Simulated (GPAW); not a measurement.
# How GaS absorbs light

GaS in the hexagonal space group P6₃/mmc, a = 3.585 Å and c = 15.500 Å. The run used LDA in GPAW, in the random-phase approximation with local fields, on a mesh of 12 × 12 × 6 k-points, with Lorentzian lines of 0.20 eV full width, widened afterwards by a Gaussian of 0.51 eV to dampen the ripples of the k-mesh. The curve follows from the dielectric function for the field along the optic axis.

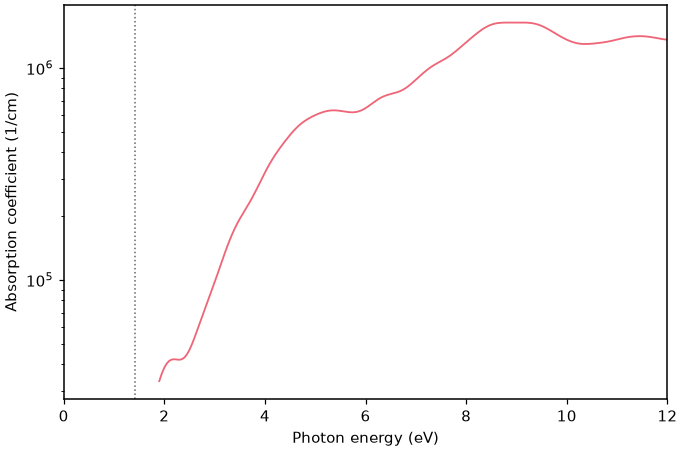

The dotted line marks the smallest vertical gap on the mesh, 1.43 eV. The absorption curve is drawn from 1.9 eV on, since nearer the gap the width of the lines shapes it. At 2.5 eV the coefficient is 47000 per cm, so the intensity falls to 1/e within 214 nm.

Weak waves in the curves can still stem from the k-mesh. Excitons are missing, so measured absorption is stronger near its onset. The gap of LDA is as a rule too small: direct transitions that show just above it here may need more energy in the real crystal.

Unless a measurement is named, the values are calculated.

Wall times in the study that this comes from, which may hold more runs than are used here (GPAW, LDA, GaS, 8 atoms, cutoff 450 eV), all on 1 thread of Arm Neoverse V1, shared host:

| run | k-mesh | local-field cutoff | wall time |
| --- | --- | --- | --- |
| SCF | 9×9×2 | – | 44 s |
| states at fixed density | 12×12×6 | – | 19 min |
| dielectric function | 12×12×6 | 100 eV | 4.1 min |

Each time is that of one step. Some steps read the files of earlier runs, which need not all be listed here.
